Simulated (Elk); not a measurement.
# Energy-loss spectra of ScAl3 at finite momentum

What would EELS show for ScAl3 at finite q?

Main program and level: Elk 11.2.3 (patched build); DFT, LDA, all-electron APW+lo, Dirac cores, scalar-relativistic bands, RPA, finite momentum transfer.

## (1) The structure

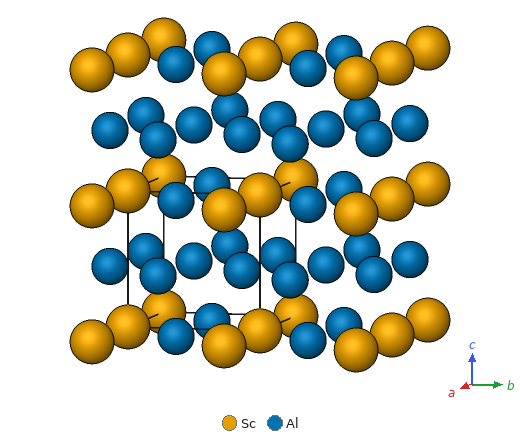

Start, viewed slightly off an axis; scandium orange, aluminium blue. 2×2×2 cells are drawn. Some periodic images of atoms are drawn too.

## (2) Ground state

The self-consistent density comes first; it also tells whether there is a gap, which decides the occupations and the need for a Drude term.

This step: DFT, LDA, all-electron APW+lo, Dirac cores, scalar-relativistic bands, ground state (Elk 11.2.3 (patched build)).

Contents of elk.in:

```
tasks
  0
  120

xctype
  3

nempty
  10

lorbcnd
  .true.

rgkmax
  7.0

swidth
  0.0018375

maxscl
  100

epsengy
  1e-05

sppath
  './'

avec
  7.7248348677 0.0000000000 0.0000000000
  0.0000000000 7.7248348677 0.0000000000
  0.0000000000 0.0000000000 7.7248348677

atoms
  2
  'Sc.in'
  1
  0.0000000000 0.0000000000 0.0000000000   0.000 0.000 0.000
  'Al.in'
  3
  0.5000000000 0.5000000000 0.0000000000   0.000 0.000 0.000
  0.0000000000 0.5000000000 0.5000000000   0.000 0.000 0.000
  0.5000000000 0.0000000000 0.5000000000   0.000 0.000 0.000

ngridk
  6 6 6
```

Command:

```bash
OMP_NUM_THREADS=2 elk
```

Numbers of over 12 decimals in the logs are rounded to 6 here.

Output:

```text
┌─────────────────────────┐
│ Elk code version 11.2.3 │
└─────────────────────────┘

All units are atomic (Hartree, Bohr, etc.)

┌─────────────────────────────────────────────────┐
│ Ground-state run starting from atomic densities │
└─────────────────────────────────────────────────┘

Lattice vectors :
   7.724834868       0.000000000       0.000000000
   0.000000000       7.724834868       0.000000000
   0.000000000       0.000000000       7.724834868

Reciprocal lattice vectors :
  0.8133747083       0.000000000       0.000000000
[...]
muffin-tins (core leakage)
  species : 1 (Sc)
[...]
species : 2 (Al)
[...]
atom 2                    :    11.25177381     (  0.4995500614E-03)
   atom 3                    :    11.25177381     (  0.4995500614E-03)
 total in muffin-tins        :    53.07618976
 total calculated charge     :    59.99845514
 total charge                :    60.00000000
 error                       :   0.1544859342E-02

┌──────────────────────────────┐
│ Self-consistent loop stopped │
└──────────────────────────────┘

Warning : core states of species 2 leak from the muffin-tin :   0.4995500614E-03

Wrote STATE.OUT
[key lines of the parts left out:]
total energy                :     -1488.3411838137
```

Elapsed: 14 s, on 2 threads of Arm Neoverse V2, shared host; peak memory 0.08 GiB.

This step gave:

| Item | Value |
| --- | --- |
| total energy | -1488 Ha |
| Fermi energy | 7.399 eV |
| DOS at the Fermi level | 2.179 states/eV/cell |

There are states at the Fermi level within the smearing, so the occupations stay smeared.

## (3) Loss at finite momentum

At finite momentum transfer the loss function −Im 1/ε shows plasmons and single-particle transitions.

This step: DFT, LDA, all-electron APW+lo, Dirac cores, scalar-relativistic bands, RPA, finite momentum transfer (Elk 11.2.3 (patched build)).

Edit elk.in of step 2 so:

```diff
@@ -1,4 +1,12 @@
 tasks
-  0
-  120
+  320
+
+fxctype
+  1
+
+gmaxrf
+  1.5
+
+vecql
+  0.3333333333 0.0000000000 0.0000000000
 
@@ -17,9 +25,7 @@
 swidth
-  0.0018375
+  0.0055124
 
-maxscl
-  100
-
-epsengy
-  1e-05
+wplot
+  400 100 0
+  0.0 1.10248
```

Command:

```bash
OMP_NUM_THREADS=2 elk
```

Output:

```text
┌─────────────────────────────────┐
│ Elk code version 11.2.3 started │
└─────────────────────────────────┘

┌────────────────────┐
│ Current task : 320 │
└────────────────────┘

Info(tddftlr):
 Dielectric tensor written to EPSILON_TDDFT.OUT
 Inverse written to EPSINV_TDDFT.OUT
 q-vector (lattice coordinates) :
  0.3333333333       0.000000000       0.000000000
 q-vector length :   0.2711249027

┌──────────────────┐
│ Elk code stopped │
└──────────────────┘
```

Elapsed: 97 s, on 2 threads; peak memory 0.07 GiB.

This step gave:

```
centre of weight of the strongest loss peak in the window : 16.20 eV
```

The loss function −Im 1/ε(q,E), q = 0.51 Å⁻¹ has structure finer than the step of the table below, so its rows give means over 2.5 eV, whole bins alone (the curve runs from 0.075 to 29.6 eV). Peaks (eV: height): 16.20: 9.44.

|q| = 0.51 Å⁻¹. The momentum lies along (1.00, 0.00, 0.00); shown as far as the bands summed reach, 30 eV; sum at mesh points, not converged in k. Loss function −Im 1/ε(q,E), q = 0.51 Å⁻¹ against energy loss; means over each step:

```csv
energy loss (eV),"loss function −Im 1/ε(q,E), q = 0.51 Å⁻¹"
2.5,0.0439
5.0,0.0876
7.5,0.129
10.0,0.162
12.5,0.415
15.0,3.46
17.5,2.91
20.0,0.338
22.5,0.119
25.0,0.0729
27.5,0.0949
```

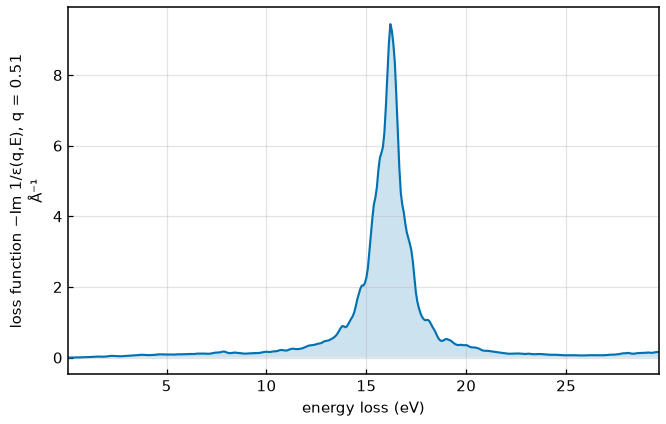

Loss function −Im 1/ε(q,E), q = 0.51 Å⁻¹ against energy loss.

## (4) Loss at larger momentum

Edit elk.in of step 3 so:

```diff
@@ -10,3 +10,3 @@
 vecql
-  0.3333333333 0.0000000000 0.0000000000
+  1.5000000000 0.0000000000 0.0000000000
 
@@ -29,3 +29,3 @@
   400 100 0
-  0.0 1.10248
+  0.0 1.46997
```

Command:

```bash
OMP_NUM_THREADS=2 elk
```

Output:

```text
┌─────────────────────────────────┐
│ Elk code version 11.2.3 started │
└─────────────────────────────────┘

┌────────────────────┐
│ Current task : 320 │
└────────────────────┘

Info(tddftlr):
 Dielectric tensor written to EPSILON_TDDFT.OUT
 Inverse written to EPSINV_TDDFT.OUT
 q-vector (lattice coordinates) :
   1.500000000       0.000000000       0.000000000
 q-vector length :    1.220062062

┌──────────────────┐
│ Elk code stopped │
└──────────────────┘
```

It took 96 s on 2 threads; peak memory 0.07 GiB; 3.2 min of CPU time.

The loss function −Im 1/ε(q,E), q = 2.31 Å⁻¹ has structure finer than the step of the table below, so its rows give means over 1 eV, whole bins alone (the curve runs from 0.1000 to 29.6 eV). Peaks (eV: height): 11.4: 0.270, 15.2: 0.326, 16.5: 0.357, 20.4: 0.475, 24.5: 0.540, 28.4: 0.556, 29.0: 0.527.

|q| = 2.31 Å⁻¹. The momentum lies along (1.00, 0.00, 0.00); shown as far as the bands summed reach, 30 eV; sum at mesh points, not converged in k. The loss function −Im 1/ε(q,E), q = 2.31 Å⁻¹ by energy loss; means over each step:

```csv
energy loss (eV),"loss function −Im 1/ε(q,E), q = 2.31 Å⁻¹"
1,0.0157
2,0.0269
3,0.0352
4,0.0693
5,0.101
6,0.120
7,0.151
8,0.168
9,0.192
10,0.191
11,0.207
12,0.223
13,0.220
14,0.159
15,0.247
16,0.281
17,0.329
18,0.271
19,0.263
20,0.385
21,0.359
22,0.245
23,0.264
24,0.449
25,0.417
26,0.306
27,0.343
28,0.463
29,0.448
```

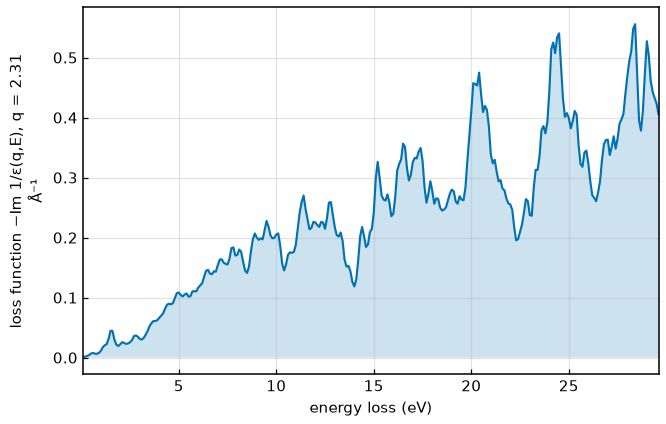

Loss function −Im 1/ε(q,E), q = 2.31 Å⁻¹ against energy loss.

## (5) Outcome

```json
{"centre of weight of the strongest loss peak in the window (loss at finite momentum, q = 0.51 per Å)": "16.2 eV"}
```

What this shows: At q = 0.51 Å⁻¹ the loss function has distinct maxima near 16.2 eV. Heights and fine structure depend on the k-mesh and the broadening typed. The window ends at 30 eV, and stronger loss can lie above it. Besides steps told in other documents, this task had 3 runs with a known fault of program or setting; those not told in a step above aren't shown.

[Machine, clock and banner lines and Python warnings are left out of the logs.]

[Logs are printed without paths, hosts, clocks, repeated set-up lines and the standing remarks that a program may print on its own settings, such as how far it seeks lower states.]

[Hosts, paths, dates, database ids (printed as entryN), source tags and the programs' standing remarks are cut or masked in the printed files.]
